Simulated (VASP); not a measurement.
# Density of states of TiPt₃

TiPt₃ in the cubic space group Pm3̄m, with a = 3.924 Å. Calculated in VASP with the r²SCAN functional (10 × 10 × 10 k-points). The cell was relaxed with r²SCAN. Zero is the Fermi level.

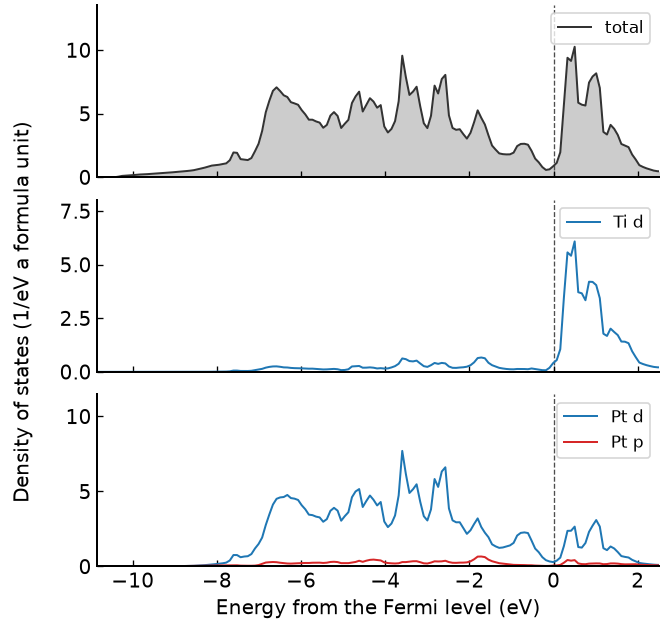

The density of states at the Fermi level is 0.90 per eV and formula unit; within 0.3 eV of it the states are a mix of Ti d (50 %) and Pt d (35 %). From about −10.3 eV up to zero the filled states follow one another without a break and hold 34 electrons a formula unit; taken together they are mostly Pt d (about 70 %). The run's other 8 electrons a formula unit lie deeper. The curves by orbital and the shares of the total count only what lies inside spheres round the atoms; the rest lies between them. Spin–orbit coupling is left out; with Pt in the crystal it would split and shift some of these bands.

Run time: 84 s on 4 MPI ranks of AMD EPYC 7R43 (Zen 3), shared host (VASP, SCF and DOS, r2SCAN, TiPt3, 4 atoms, k-mesh 10×10×10, cutoff 400 eV).
